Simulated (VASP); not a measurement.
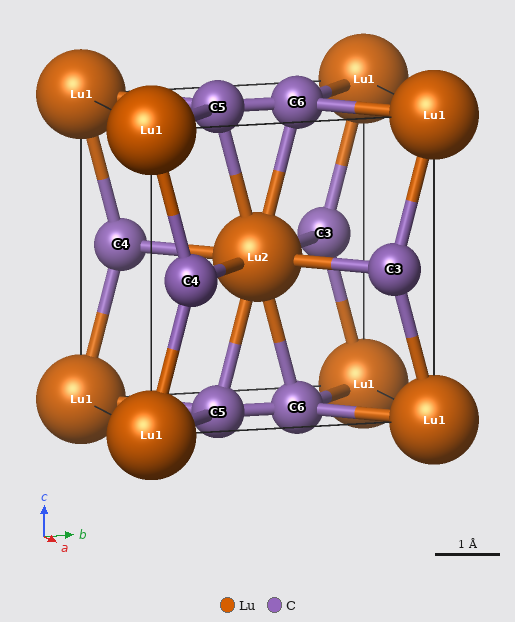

*The input geometry (ball-and-stick view of the cell of the calculation, seen at an oblique angle; atoms are numbered from 1 in the order of the input).*

Near neighbours in the crystal (not all of them lie inside the picture): Lu has 8 C at 2.45 to 2.52 Å; C has 1 C at 1.31 Å and 4 Lu at 2.45 to 2.52 Å.

**LuC₂: core levels calculation (part 1 of 2)**

System: LuC₂ (6 atoms in the cell).
Method: Kohn-Sham DFT of a periodic cell, rSCAN, VASP PAW PBE potentials, recommended, no spin polarisation (VASP 6.6.1).

The structure derives from a Materials Project entry.

### INCAR
```
SYSTEM = LuC2
ALGO = Normal
EDIFF = 1E-6
ENCUT = 250
ICORELEVEL = 1
ISIF = 2
ISMEAR = 0
LASPH = .True.
LCHARG = .False.
LMIXTAU = .True.
LREAL = .False.
LWAVE = .False.
METAGGA = RSCAN
NELM = 60
PREC = Accurate
SIGMA = 0.05
```

### KPOINTS
```
k-points
0
Gamma
  2 2 2
  0 0 0
```

### POSCAR
```
Lu C 
 1.0000000000000000
     3.5560923299999998    0.0000000000000000    0.0000000000000000
     0.0000000000000000    4.6735077199999999    0.0000000000000000
     0.0000000000000000    0.0000000000000000    4.8630120000000003
 Lu  C  
   2   4
Cartesian
  0.0000000000000000  0.0000000000000000  0.0000000000000000
  1.7780461649999999  2.3367538600000000  2.4315060000000002
  0.0000000000000000  4.0182118350401996  2.4315059999999997
  0.0000000000000000  0.6552958849598004  2.4315060000000002
  1.7780461649999999  1.6814579750402001  0.0000000000000000
  1.7780461649999999  2.9920497449598003  0.0000000000000003
```

Machine: 1 thread of Intel Xeon @ 2.90GHz (Ice Lake), 128 GiB of memory available, shared host.

Command:
```bash
ase convert -i cif -o vasp LuC2.cif POSCAR
cat potpaw_PBE.64/Lu/POTCAR potpaw_PBE.64/C/POTCAR > POTCAR
mpirun -np 1 vasp_std > vasp.out
```

### OSZICAR
```
N       E                     dE             d eps       ncg     rms          rms(c)
DAV:   1     0.158336075617E+03    0.15834E+03   -0.17688E+04   931   0.321E+03
DAV:   2    -0.152749830621E+03   -0.31109E+03   -0.29758E+03   742   0.490E+02
DAV:   3    -0.194304430702E+03   -0.41555E+02   -0.40823E+02   782   0.119E+02
DAV:   4    -0.197625979481E+03   -0.33215E+01   -0.32103E+01   916   0.301E+01
DAV:   5    -0.197751611119E+03   -0.12563E+00   -0.12557E+00  1009   0.509E+00    0.129E+01
DAV:   6    -0.188692271804E+03    0.90593E+01   -0.13013E+01   907   0.503E+01    0.708E+00
DAV:   7    -0.185662883874E+03    0.30294E+01   -0.28602E+00   791   0.135E+01    0.266E+00
DAV:   8    -0.188237258740E+03   -0.25744E+01   -0.32145E+00   766   0.803E+00    0.196E+00
DAV:   9    -0.187385826702E+03    0.85143E+00   -0.28360E-01   774   0.310E+00    0.157E+00
DAV:  10    -0.186979500105E+03    0.40633E+00   -0.33969E-01   879   0.580E+00    0.566E-01
DAV:  11    -0.187322314695E+03   -0.34281E+00   -0.29338E-01   647   0.315E+00    0.246E-01
DAV:  12    -0.187299835781E+03    0.22479E-01   -0.19236E-02  1044   0.202E+00    0.241E-01
DAV:  13    -0.187324787237E+03   -0.24951E-01   -0.87036E-03   814   0.130E+00    0.915E-02
DAV:  14    -0.187329559586E+03   -0.47723E-02   -0.66114E-03   877   0.598E-01    0.760E-02
DAV:  15    -0.187329177266E+03    0.38232E-03   -0.22516E-03   808   0.646E-01    0.530E-02
DAV:  16    -0.187331571370E+03   -0.23941E-02   -0.10918E-03   784   0.346E-01    0.945E-03
DAV:  17    -0.187331778367E+03   -0.20700E-03   -0.16886E-04   795   0.113E-01    0.590E-03
DAV:  18    -0.187331775505E+03    0.28622E-05   -0.12894E-05   755   0.473E-02    0.341E-03
DAV:  19    -0.187331798201E+03   -0.22696E-04   -0.72483E-06   734   0.432E-02    0.363E-03
DAV:  20    -0.187331801613E+03   -0.34118E-05   -0.16442E-06   500   0.307E-02    0.158E-03
DAV:  21    -0.187331801873E+03   -0.25991E-06   -0.73994E-07   438   0.110E-02
   1 F= -.18733180E+03 E0= -.18732475E+03  d E =-.140942E-01
```

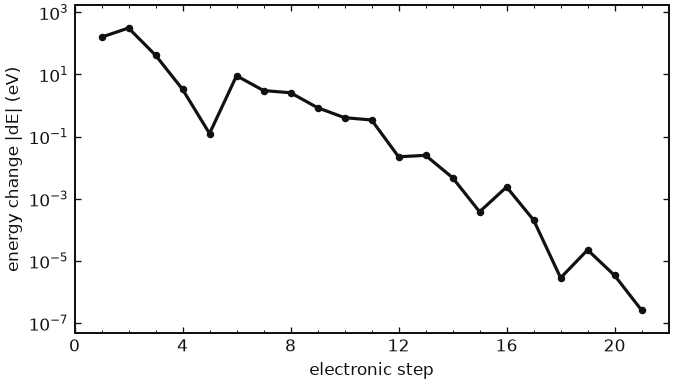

*Convergence of the self-consistent field: energy change |dE| against the electronic step.*

It takes 21 electronic steps. The density is held fixed in the first few steps, and dE rises again when its update begins.

### Parts of OUTCAR
```
SYSTEM = LuC2
   EDIFF = 1E-6
   ENCUT = 250
   ISIF = 2
   ISMEAR = 0
   LASPH = .True.
   LREAL = .False.
   METAGGA = RSCAN
   NELM = 60
   PREC = Accurate

 ion  position               nearest neighbor table
   1  0.000  0.000  0.000-   5 2.45   6 2.45   5 2.45   6 2.45   3 2.52   4 2.52   3 2.52   4 2.52

   2  0.500  0.500  0.500-   3 2.45   4 2.45   3 2.45   4 2.45   5 2.52   6 2.52   5 2.52   6 2.52

   3  0.000  0.860  0.500-   4 1.31   2 2.45   2 2.45   1 2.52   1 2.52
   4  0.000  0.140  0.500-   3 1.31   2 2.45   2 2.45   1 2.52   1 2.52
   5  0.500  0.360  0.000-   6 1.31   1 2.45   1 2.45   2 2.52   2 2.52
   6  0.500  0.640  0.000-   5 1.31   1 2.45   1 2.45   2 2.52   2 2.52

  LATTYP: Found a simple orthorhombic cell.
 ALAT       =     3.5560923300
 B/A-ratio  =     1.3142256405
 C/A-ratio  =     1.3675156742

  Lattice vectors:

 A1 = (   3.5560923300,   0.0000000000,   0.0000000000)
 A2 = (   0.0000000000,   4.6735077200,   0.0000000000)
 A3 = (   0.0000000000,   0.0000000000,   4.8630120000)

Analysis of symmetry for initial positions (statically):
=====================================================================
 Subroutine PRICEL returns following result:

  LATTYP: Found a body centered orthorhombic cell.
 ALAT       =     3.5560923300
 B/A-ratio  =     1.3142256405
 C/A-ratio  =     1.3675156742

  Lattice vectors:

 A1 = (  -1.7780461650,  -2.3367538600,  -2.4315060000)
 A2 = (   1.7780461650,   2.3367538600,  -2.4315060000)
 A3 = (   1.7780461650,  -2.3367538600,   2.4315060000)

   2 primitive cells build up your supercell.

 Routine SETGRP: Setting up the symmetry group for a
 simple orthorhombic supercell.

 Subroutine GETGRP returns: Found  8 space group operations
 (whereof  8 operations were pure point group operations)
 out of a pool of  8 trial point group operations.

The static configuration has the point symmetry D_2h.

Analysis of symmetry for dynamics (positions and initial velocities):
=====================================================================
 Subroutine PRICEL returns following result:

  LATTYP: Found a body centered orthorhombic cell.
 ALAT       =     3.5560923300
 B/A-ratio  =     1.3142256405
 C/A-ratio  =     1.3675156742

  Lattice vectors:

 A1 = (  -1.7780461650,  -2.3367538600,  -2.4315060000)
 A2 = (   1.7780461650,   2.3367538600,  -2.4315060000)
 A3 = (   1.7780461650,  -2.3367538600,   2.4315060000)

   2 primitive cells build up your supercell.

 Routine SETGRP: Setting up the symmetry group for a
 simple orthorhombic supercell.

 Subroutine GETGRP returns: Found  8 space group operations
 (whereof  8 operations were pure point group operations)
 out of a pool of  8 trial point group operations.

The dynamic configuration has the point symmetry D_2h.

 Subroutine INISYM returns: Found  8 space group operations
 (whereof  8 operations are pure point group operations),
 and found     2 'primitive' translations

----------------------------------------------------------------------------------------

                                     Primitive cell

  volume of cell :      40.4102

  direct lattice vectors                    reciprocal lattice vectors
    -1.778046165 -2.336753860 -2.431506000     0.000000000 -0.213972044 -0.205633875
     1.778046165  2.336753860 -2.431506000     0.281207547 -0.000000000 -0.205633875
     1.778046165 -2.336753860  2.431506000     0.281207547 -0.213972044 -0.000000000

  length of vectors
     3.812359925  3.812359925  3.812359925     0.296764766  0.348371891  0.353357779

  position of ions in fractional coordinates (direct lattice)
     0.000000000  0.000000000  0.000000000
     0.640215000  0.500000000  0.140215000
     0.359785000  0.500000000  0.859785000

  ion indices of the primitive-cell ions
   primitive index   ion index
                 1           1
                 2           3
                 3           4

----------------------------------------------------------------------------------------

 KPOINTS: k-points

Automatic generation of k-mesh.
 Grid dimensions read from file:
 generate k-points for:    2    2    2

 Generating k-lattice:

  Cartesian coordinates                     Fractional coordinates (reciprocal lattice)
     0.140603773  0.000000000  0.000000000     0.500000000  0.000000000  0.000000000
     0.000000000  0.106986022  0.000000000     0.000000000  0.500000000  0.000000000
     0.000000000  0.000000000  0.102816937     0.000000000  0.000000000  0.500000000

  Length of vectors
     0.140603773  0.106986022  0.102816937

  Shift w.r.t. Gamma in fractional coordinates (k-lattice)
     0.000000000  0.000000000  0.000000000

 Subroutine IBZKPT returns following result:
 ===========================================

 Found      8 irreducible k-points:

 Following reciprocal coordinates:
            Coordinates               Weight
  0.000000  0.000000  0.000000      1.000000
  0.500000  0.000000  0.000000      1.000000
  0.000000  0.500000  0.000000      1.000000
  0.500000  0.500000  0.000000      1.000000
  0.000000  0.000000  0.500000      1.000000
  0.500000  0.000000  0.500000      1.000000
  0.000000  0.500000  0.500000      1.000000
  0.500000  0.500000  0.500000      1.000000
   k-points           NKPTS =      8   k-points in BZ     NKDIM =      8   number of bands    NBANDS=     39
   number of dos      NEDOS =    301   number of ions     NIONS =      6
   total plane-waves  NPLWV =  12096
   dimension x,y,z NGX =    18 NGY =   24 NGZ =   28
   dimension x,y,z NGXF=    36 NGYF=   48 NGZF=   56
   ions per type =               2   4
   NGX,Y,Z   is equivalent  to a cutoff of   8.41,  8.54,  9.57 a.u.
   NGXF,Y,Z  is equivalent  to a cutoff of  16.83, 17.07, 19.14 a.u.
 SYSTEM =  LuC2
   PREC   = accura    normal or accurate (medium, high low for compatibility)
   ISTART =      0    job   : 0-new  1-cont  2-samecut
   ICHARG =      2    charge: 1-file 2-atom 10-const
   ISPIN  =      1    spin polarized calculation?
   LNONCOLLINEAR =      F non collinear calculations
   LSORBIT =      F    spin-orbit coupling
   LASPH  =      T    aspherical Exc in radial PAW
   ENCUT  =  250.0 eV  18.37 Ry    4.29 a.u.   4.58  6.03  6.27*2*pi/ulx,y,z
   NELM   =     60;   NELMIN=  2; NELMDL= -5     # of ELM steps
   EDIFF  = 0.1E-05   stopping-criterion for ELM
   LREAL  =      F    real-space projection
   EDIFFG = 0.1E-04   stopping-criterion for IOM
   NSW    =      0    number of steps for IOM
   IBRION =     -1    ionic relax: 0-MD 1-quasi-New 2-CG
   NFREE  =      0    steps in history (QN), initial steepest desc. (CG)
   ISIF   =      2    stress and relaxation
   ISYM   =      2    0-nonsym 1-usesym 2-fastsym
   POTIM  = 0.5000    time-step for ionic-motion
   TEBEG  =    0.0;   TEEND  =   0.0 temperature during run
   PSTRESS=    0.0 pullay stress
   NELECT =      66.0000    total number of electrons
   NUPDOWN=      -1.0000    fix difference up-down
   EMIN   =  10.00;   EMAX   =-10.00  energy-range for DOS
   EFERMI =   0.00;   METHOD = LEGACY
   ISMEAR =     0;   SIGMA  =   0.05  broadening in eV -4-tet -1-fermi 0-gaus
   EFERMI_NEDOS =   21; number of points for ismear=-14 and -15
   IALGO  =     38    algorithm
   IMIX   =      4    mixing-type and parameters
     AMIX     =   0.40;   BMIX     =  1.00
     AMIX_MAG =   1.60;   BMIX_MAG =  1.00
  volume/ion in A,a.u.               =      13.47        90.90
  Fermi-wavevector in a.u.,A,eV,Ry     =   1.530203  2.891664 31.858328  2.341521
  Thomas-Fermi vector in A             =   2.637718
   LORBIT       =      0    0 simple, 1 ext, 2 COOP (PROOUT), +10 PAW based schemes
   METAGGA = RSCAN    functional components
   LHFCALC =     F    Hartree Fock is set to
   AEXX    =    0.0000 exact exchange contribution
   IVDW    =     0    specifies the selected vdW correction
   LEPSILON=     F    determine dielectric tensor
   LRPA    =     F    only Hartree local field effects (RPA)
 non-spin polarized calculation
 Gauss-broadening in eV      SIGMA  =   0.05
  energy-cutoff  :      250.00
  volume of cell :       80.82
 maximum number of plane-waves:       744
   NGX =  9   NGY = 13   NGZ = 13

 number of electron      65.9999817 magnetization

 Free energy of the ion-electron system (eV)
  ---------------------------------------------------
  ext. energy  EPLUGINS =         0.00000000
  ---------------------------------------------------
  free energy    TOTEN  =      -187.33180187 eV

  energy without entropy =     -187.31770771  energy(sigma->0) =     -187.32475479

 the core state eigenenergies are
   1-  1s -63391.3765  2s -10822.5387  2p  -9528.5010  3s  -2462.9789  3p  -2073.3377
       3d  -1606.8089  4s   -493.5563  4p   -364.8481  4d   -196.4652
   2-  1s -63391.3765  2s -10822.5387  2p  -9528.5010  3s  -2462.9789  3p  -2073.3377
       3d  -1606.8089  4s   -493.5563  4p   -364.8481  4d   -196.4652
   3-  1s   -270.9143
   4-  1s   -270.9143
   5-  1s   -270.9143
   6-  1s   -270.9143

 E-fermi :   4.2243     XC(G=0): -12.2062     alpha+bet :-11.1313

 val. band max:        4.2229676415   @ k =   0.5000   0.5000   0.0000
 cond. band min:       4.2257069509   @ k =   0.5000   0.0000   0.0000
 fundamental gap:      0.0027393095
 Fermi energy:         4.2243372962
```

The VASP run behind this (6 atoms in its input) took 65 s of wall time on one MPI rank of Intel Xeon Platinum 8375C (Ice Lake). The machine was shared with other jobs.
